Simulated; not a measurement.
# Mn_B (−1) in a 54-atom cell of BP (F-43m), part 2 of 2

Aim: the structure, spin and electronic states of Mn_B in BP (F-43m) with charge −1. The model is a cell of 54 host atoms with 1 B taken out and 1 Mn put in.

Plane-wave PAW DFT, r2SCAN; relaxation and single points of a defect supercell at fixed charge in a uniform background.

So far: Set-up; Geometry, r2SCAN.

### 2. Geometry, r2SCAN (continued)

Level of this step: plane-wave PAW DFT, r2SCAN; relaxation of all atoms of a defect supercell at fixed charge in a uniform background; PAW set soft_1.

The steps of the relaxation:

| step | energy less that of the first step (eV) | largest force component (eV/Å) |
| --- | --- | --- |
| 1 | 0.0000 | 4.0151 |
| 2 | -2.0973 | 0.8738 |
| 3 | -2.4502 | 0.0792 |
| 4 | -2.4517 | 0.0161 |

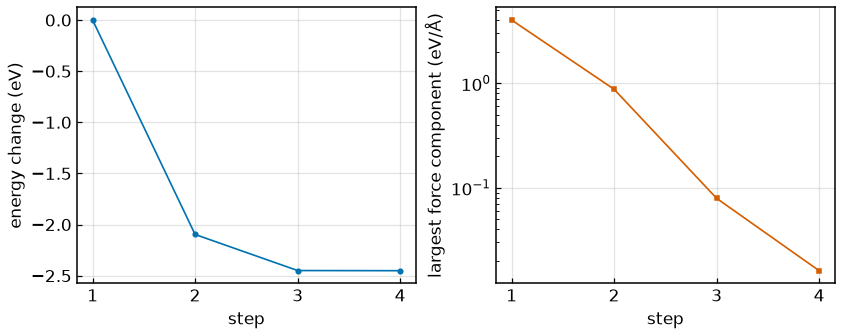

Energy and largest force along the relaxation.

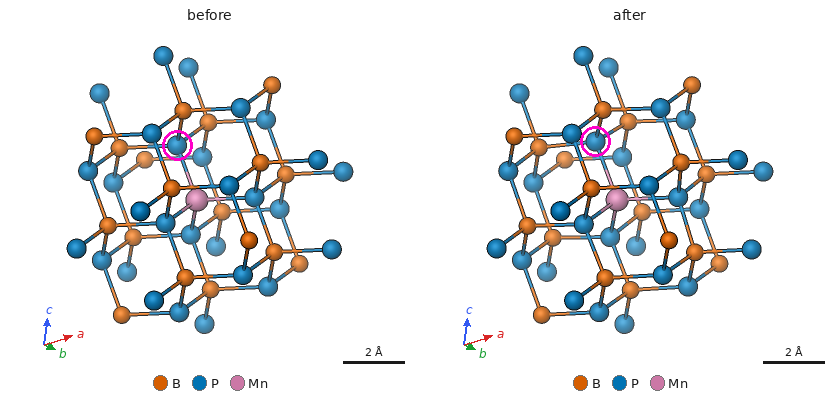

Before and after: the atoms that start within 5 Å of the centre. P24, which moves most, is ringed if it is among them.

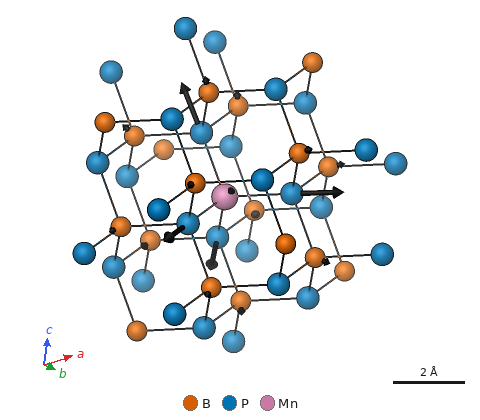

Displacements in the relaxation from the typed sites near the centre, exaggerated, the mean shift taken out; the longest in the cell stands for 0.13 Å.

The atoms that moved most (Å, from the sites as typed, ahead of the random displacement, the mean shift of all atoms taken out):

| atom | dx | dy | dz | length |
| --- | --- | --- | --- | --- |
| P24 | 0.075 | 0.075 | -0.082 | 0.134 |
| P28 | 0.074 | -0.081 | 0.074 | 0.133 |
| P40 | -0.081 | 0.074 | 0.074 | 0.132 |
| P22 | -0.062 | -0.062 | -0.062 | 0.108 |
| B37 | 0.005 | 0.018 | -0.018 | 0.026 |
| B53 | 0.018 | -0.007 | 0.017 | 0.026 |
| B9 | -0.018 | 0.005 | 0.017 | 0.025 |
| B35 | 0.017 | -0.018 | 0.005 | 0.025 |

The largest force component ends at 0.0161 eV/Å, within the tolerance of 0.02 eV/Å. The energy fell by 2.45 eV, counted from the randomly displaced start.

Neighbours of Mn47 at the end:

| atom | distance (Å) |
| --- | --- |
| P24 | 2.091 |
| P28 | 2.091 |
| P40 | 2.091 |
| P22 | 2.093 |
| B43 | 3.215 |
| B11 | 3.215 |
| B53 | 3.216 |
| B25 | 3.231 |
| B37 | 3.232 |
| B35 | 3.232 |
| B5 | 3.233 |
| B51 | 3.233 |
| B9 | 3.234 |
| B29 | 3.244 |
| B41 | 3.244 |
| B45 | 3.245 |

### 3. Levels and charges at this geometry

This run also reports how far each state near the gap is spread, and the spin density at the nuclei.

Input file qm1_M1.point/input.yaml:

```yaml
crystal:
  checkpoint: "../qm1_M1.relax.run"
  host: checkpoint
total_charge: -1
basis:
  ecutwfc: 500
  xc_grid: 2
hamiltonian:
  xc: r2scan
  pseudopotentials: { kind: paw, paw: { folder: soft_1 } }
kpoints:
  mp_grid: { grid: [2, 2, 2], shift: [0.5, 0.5, 0.5] }
magnetization:
  spin_polarized: true
  initial_magnetization: 1
  spin_locking: { lock_magnetization: hard }
scf:
  occupations: { method: fixed }
  max_iter: 80
output:
  forces: true
  eigenvalues: true
  charged_corrections:
    epsilon: 9.31
    static_epsilon: 9.42
    defect_position: [0.666667, 0.333333, 0.666667]
  eigenstates: { localisation: true }
  populations: true
  efg: {}
checkpoint:
  read: "../qm1_M1.relax.run"
  write: "../qm1_M1.point.run"
  compress: false
  write_wavefunctions: false
  write_every: 100000
```

Command:

```
dft run input.yaml --threads 4 --pin off --max-ram 7536MiB --backend cpu --events-out ev --progress --plain --runs-dir out
```

Numbers of over 12 decimals in the logs are rounded to 6 here.

What it wrote:

```text
[...]
crystal.checkpoint: the structure is that of <dir>, a `relax` run, at its step 4: its result, under r2scan at a charge of -1 e; 54 atoms read, 1 with a starting moment; crystal.structure_sha256 for this input is
[...]
Crystal: 54 atoms, lattice volume = 630.129 Å³
Basis set: ecut = 500 eV, 16049 PW (Γ), exchange–correlation on 144×144×144 points (8 copies of the dense FFT grid, shifted against one another)
Bands: 169, of which v1, the nominal top of the filled ones, is band 115 counted from 1 (114 counted from 0)
Symmetry: 1 space group operations
[...]
k-points: 4 of 8 (time reversal used)
[...]
Stability of the state it starts from, as read at its close in the collinear treatment: not read, because the mixer in use, unlike msr1, does not test its closes by its own steps (another_mixer); its run was given moments
Starting moments: Σ|m| = 1 μB on 1 of 54 sites; this step starts from the density that it was given
[...]
SCF iter   2: F=-28484.076335 eV  HF=-28484.076335 eV  |F-HF|=3.84e-8  |Δ(HF+E_count)|=   2.16e-8  Δρ=7.61e-7 (↑7.61e-7 ↓6.11e-7)  dr2=4.53e-9  dr2_τ=4.41e-11  dr2_m=1.04e-9  M=1.000 μB ∫|m|=1.218 μB  ethr=2.41e-12  ⟨swp⟩=1.4  Hψ=3291  notcnv=0
SCF 1 converged in 2 iterations: F = -28484.076335 eV  dr2 = 4.53e-9
[...]
this state was not tested for a lower state beside it, because the mixer in use, unlike msr1, does not test its closes by its own steps (another_mixer; see scf.mixing.algorithm and scf.lower_state_search)
SCF converged after 2 iterations
Magnetization: 1.0000 μB (115.0000 up, 114.0000 down)
Absolute magnetization: 1.2227 μB (∫|ρ↑−ρ↓|, with the PAW one-centre terms)
[...]
Per-site moments (μB) at R_I (Å): [(0.000375924, 0.810026), (0.0039974, 0.799404), (0.000744443, 0.810062), [... 51 left out ...]
Free energy (F): -28484.076335 eV
[...]
Internal energy: -28484.076335 eV  (E = F + TS)
E sigma→0 (E₀):  -28484.076335 eV
Fermi energy:    10.990568 (↑ 10.990568, ↓ 10.017583) eV
[...]
--- Forces (eV/Å), atoms counted from 1 ---
  atom   1  B     -0.00226757     0.00089815     0.00090117
  atom   2  P      0.00067415    -0.00163574     0.00206143
  [... 2 atoms left out ...]
  atom   5  B     -0.00217325    -0.00259731    -0.00364555
  [... 16 atoms left out ...]
  atom  22  P      0.00469281     0.00628184     0.00255709
  [... 1 atom left out ...]
  atom  24  P     -0.00491580    -0.00704979    -0.00140442
  [... 3 atoms left out ...]
  atom  28  P      0.00035397    -0.00225624    -0.00322435
  atom  29  B     -0.00991266    -0.00296171    -0.00483432
  [... 7 atoms left out ...]
  atom  37  B     -0.00015311    -0.00044527     0.00223739
  [... 2 atoms left out ...]
  atom  40  P     -0.00223261    -0.00055644    -0.00316568
  atom  41  B     -0.00204889    -0.00539279    -0.00418943
  [... 3 atoms left out ...]
  atom  45  B     -0.00416914    -0.00141144    -0.00594091
  [... 1 atom left out ...]
  atom  47  Mn     0.00861381     0.01143764     0.01608220
  [... 7 atoms left out ...]
  max |Σ_I F_I| component: 3.93e-3 eV/Å
--- PAW observables at the nuclei: V_zz in 10²¹ V/m², potentials from the cell's mean, atoms counted from 1 ---
  [... 8 lines on atoms farther from the defect left out ...]
  atom   5  B  V_zz =    +0.141936   η = 0.9736   by run symmetry: allowed
            electrostatic potential = -326.227622 V   contact ρ = 485.206283 e/Å³   contact ρ_s (e/Å³): all electrons +0.037785, valence +0.034263
  [... 32 lines on atoms farther from the defect left out ...]
  atom  22  P  V_zz =    -5.803788   η = 0.0014   by run symmetry: allowed
[...]
atom  24  P  V_zz =    -6.046485   η = 0.0544   by run symmetry: allowed
[...]
atom  28  P  V_zz =    -6.036450   η = 0.0549   by run symmetry: allowed
[...]
atom  29  B  V_zz =    -0.168903   η = 0.4349   by run symmetry: allowed
[...]
atom  37  B  V_zz =    +0.140470   η = 0.9684   by run symmetry: allowed
[...]
atom  40  P  V_zz =    -6.032366   η = 0.0556   by run symmetry: allowed
[...]
atom  41  B  V_zz =    -0.169608   η = 0.4424   by run symmetry: allowed
[...]
atom  45  B  V_zz =    -0.169748   η = 0.4440   by run symmetry: allowed
[...]
atom  47  Mn V_zz =    +1.633606   η = 0.0261   by run symmetry: allowed
[...]
--- Charged-cell corrections in eV (Makov–Payne, q = -1.000 e, ε = 9.310 of the electrons, 9.420 with the ions) ---
[...]
E_corr1          = +0.260537  (monopole, q²α_M/2εL)
  F Makov-Payne    = n/a  (the rows are of the electrons' constant alone; dft place-levels tells what screens the charge)
[...]
--- Band table (eV; the first three rows and the last of 8) ---
[...]
[... further k-points left out ...]
--- Löwdin populations: 54 sites ---
  site symbol       q [e]    m [muB]
     0      B      3.6435     0.0012
     1      P      4.2927     0.0138
  [... 2 atoms left out ...]
     4      B      3.6714     0.0077
  [... 16 atoms left out ...]
    21      P      4.5293    -0.0126
  [... 1 atom left out ...]
    23      P      4.5436    -0.0139
  [... 3 atoms left out ...]
    27      P      4.5432    -0.0143
    28      B      3.6699     0.0078
  [... 7 atoms left out ...]
    36      B      3.6714     0.0076
  [... 2 atoms left out ...]
    39      P      4.5431    -0.0145
    40      B      3.6698     0.0078
  [... 3 atoms left out ...]
    44      B      3.6699     0.0078
  [... 1 atom left out ...]
    46     Mn     14.6900     0.7578
  [... 7 atoms left out ...]
  spilling = 0.008967 (of n_electrons = 229.000000)
```

Run time: 71 s. Hardware: 4 threads of Arm Neoverse V1, shared host; peak memory 3.1 GiB.

States next to the filling edge at the first k-point, on the run's own zero (eigenstates.tsv). The participation number counts the atoms that a state is spread over, of 54; bands count from 0.

| spin | band | energy (eV) | occupation | participation | largest share on | share |
| --- | --- | --- | --- | --- | --- | --- |
| down | 108 | 8.334 | 1.00 | 23.3 | Mn47 | 0.15 |
| down | 109 | 8.427 | 1.00 | 29.7 | Mn47 | 0.13 |
| down | 110 | 9.058 | 1.00 | 43.6 | Mn47 | 0.08 |
| down | 111 | 9.058 | 1.00 | 43.5 | Mn47 | 0.08 |
| down | 112 | 9.746 | 1.00 | 2.3 | Mn47 | 0.65 |
| down | 113 | 9.747 | 1.00 | 2.3 | Mn47 | 0.65 |
| down | 114 | 11.197 | 0.00 | 28.5 | Mn47 | 0.14 |
| down | 115 | 11.362 | 0.00 | 49.9 | P48 | 0.03 |
| down | 116 | 11.362 | 0.00 | 49.9 | P16 | 0.03 |
| down | 117 | 11.548 | 0.00 | 24.6 | Mn47 | 0.16 |
| down | 118 | 11.591 | 0.00 | 47.3 | P46 | 0.03 |
| up | 109 | 8.332 | 1.00 | 40.8 | Mn47 | 0.09 |
| up | 110 | 8.973 | 1.00 | 45.0 | Mn47 | 0.06 |
| up | 111 | 8.973 | 1.00 | 45.0 | Mn47 | 0.06 |
| up | 112 | 9.436 | 1.00 | 2.2 | Mn47 | 0.67 |
| up | 113 | 9.436 | 1.00 | 2.2 | Mn47 | 0.67 |
| up | 114 | 10.991 | 1.00 | 8.9 | Mn47 | 0.30 |
| up | 115 | 11.340 | 0.00 | 48.4 | Mn47 | 0.04 |
| up | 116 | 11.340 | 0.00 | 48.6 | Mn47 | 0.04 |
| up | 117 | 11.416 | 0.00 | 39.6 | Mn47 | 0.09 |
| up | 118 | 11.441 | 0.00 | 9.6 | Mn47 | 0.28 |
| up | 119 | 11.444 | 0.00 | 9.6 | Mn47 | 0.28 |

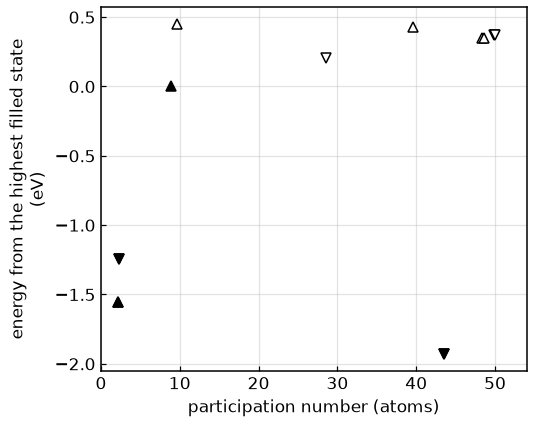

States next to the filling edge at the first k-point: energy against spread. Filled marks are occupied, open marks empty; triangles up and down are the spins.

Under r2SCAN at the first k-point of a 2×2×2 shifted mesh, the highest filled state is spin up, spread over 9 of 54 atoms, and the lowest empty one, 0.21 eV above it, is spin down, spread over 29 of 54 atoms.

Löwdin populations of the atoms near the centre, and their excess over far atoms of the same element, which can also hold differences between inequivalent host sites (the log counts sites from 0):

| atom | distance from the centre (Å) | electrons | excess |
| --- | --- | --- | --- |
| Mn47 | 0.02 | 14.690 | - |
| P22 | 2.07 | 4.529 | 0.226 |
| P40 | 2.09 | 4.543 | 0.240 |
| P24 | 2.10 | 4.544 | 0.240 |
| P28 | 2.10 | 4.543 | 0.240 |
| B41 | 3.22 | 3.670 | 0.025 |
| B5 | 3.23 | 3.671 | 0.027 |
| B45 | 3.23 | 3.670 | 0.025 |

The largest moments in the atoms' spheres: Mn47 0.61, P40 -0.01, P28 -0.01, P24 -0.01, P22 -0.01, P32 0.00 μB.

Contact couplings A = (2/3) μ0 ge μB gN μN ρs / (2S h), for each element's most abundant magnetic isotope:

| atom | isotope | distance from the centre (Å) | contact spin density (e/Å³) | A (MHz) |
| --- | --- | --- | --- | --- |
| P32 | 31P | 4.94 | 0.367 | 98.6 |
| P2 | 31P | 4.94 | 0.367 | 98.4 |
| P16 | 31P | 4.94 | 0.366 | 98.1 |
| P40 | 31P | 2.09 | -0.340 | -91.3 |
| P28 | 31P | 2.10 | -0.340 | -91.3 |
| P24 | 31P | 2.10 | -0.340 | -91.1 |
| P22 | 31P | 2.07 | -0.312 | -83.7 |
| P20 | 31P | 4.94 | 0.186 | 50.0 |
| P34 | 31P | 4.94 | 0.184 | 49.4 |
| P4 | 31P | 4.94 | 0.184 | 49.3 |

From the caveats of place-levels on the r2SCAN run of this state at a 2×2×2 shifted mesh, each cut to its opening words:

- charge −1 (1 μB): a band-filling correction moves a carrier to the host's band edge, which changes its energy by -0.058 eV
- charge −1 (1 μB): its alignment with the host at atomic sites is doubtful: the mean over the far sites moves by +0.1072 eV from their farther parts to their nearer, more than [...]
- charge −1 (1 μB): flagged: stability check not made

### 4. Summary of results

* charge: −1
* total moment: 1.00 μB, locked in the input
* energy gained in the first finished relaxation of this state as set up: 2.45 eV, from the randomly displaced start
* largest displacement from the ideal sites: 0.13 Å
* neighbours of Mn47: P 2.09, P 2.09, P 2.09, P 2.09, B 3.21, B 3.22, B 3.22, B 3.23, B 3.23, B 3.23, B 3.23, B 3.23, B 3.23, B 3.24 Å
* move of Mn47 off its site: 0.02 Å
* highest filled state at the first k-point: spin up, spread over 9 of 54 atoms
* lowest empty state at the first k-point: 0.21 eV above it, spin down, spread over 29 of 54 atoms
* largest moment in an atom's sphere: 0.61 μB on Mn47

**Reading.** At charge −1 the cell relaxes by 2.45 eV from its start (a figure that depends in part on that start) in its first finished relaxation; after the last one (r2SCAN) atoms stand up to 0.13 Å from the ideal sites; at the first k-point the highest filled state is spread over 9 of 54 atoms and the lowest empty one lies 0.21 eV above it. place-levels (r2SCAN) holds charge −1 at 1 μB (lowest), 5 μB (0.13 eV over the lowest) and 3 μB (0.38 eV over the lowest), and puts (0/−1) at 1.42 eV (with band filling) (no change of the lowest state) and (−1/−2) at 1.41 eV (with band filling) (no change of the lowest state) above the valence top, with a gap of 1.41 eV. The energy fell by 2.452 eV from the randomly displaced start; against the sites as typed, P24 ends farthest off, by 0.13 Å, once the mean shift is taken out. Against a neutral run at the same places, place-levels reads the difference in charge as narrow (1.30 Å where it is widest against the cell, wide from 1.36 Å); the carrier so read can be that of either run. Under r2SCAN at a 2×2×2 shifted mesh, the place-levels run that reads this state adds a band-filling term of -0.06 eV, which it does where it finds carriers beyond a band edge of the host. What this leaves open: r2SCAN makes the gap too small and tends to spread out bound carriers.

[Logs are printed without paths, hosts, clocks, repeated set-up lines and the standing remarks that a program may print on its own settings, such as how far it seeks lower states.]

[Hosts, paths, dates, database ids (printed as entryN), source tags and the programs' standing remarks are cut or masked in the printed files.]

[A defect's name tells the site on which it was built; relaxed atoms can leave that site.]

[For some hosts the program warned that the k-mesh of the response run may be too coarse for force constants and the static dielectric constant; such warnings are not shown here.]
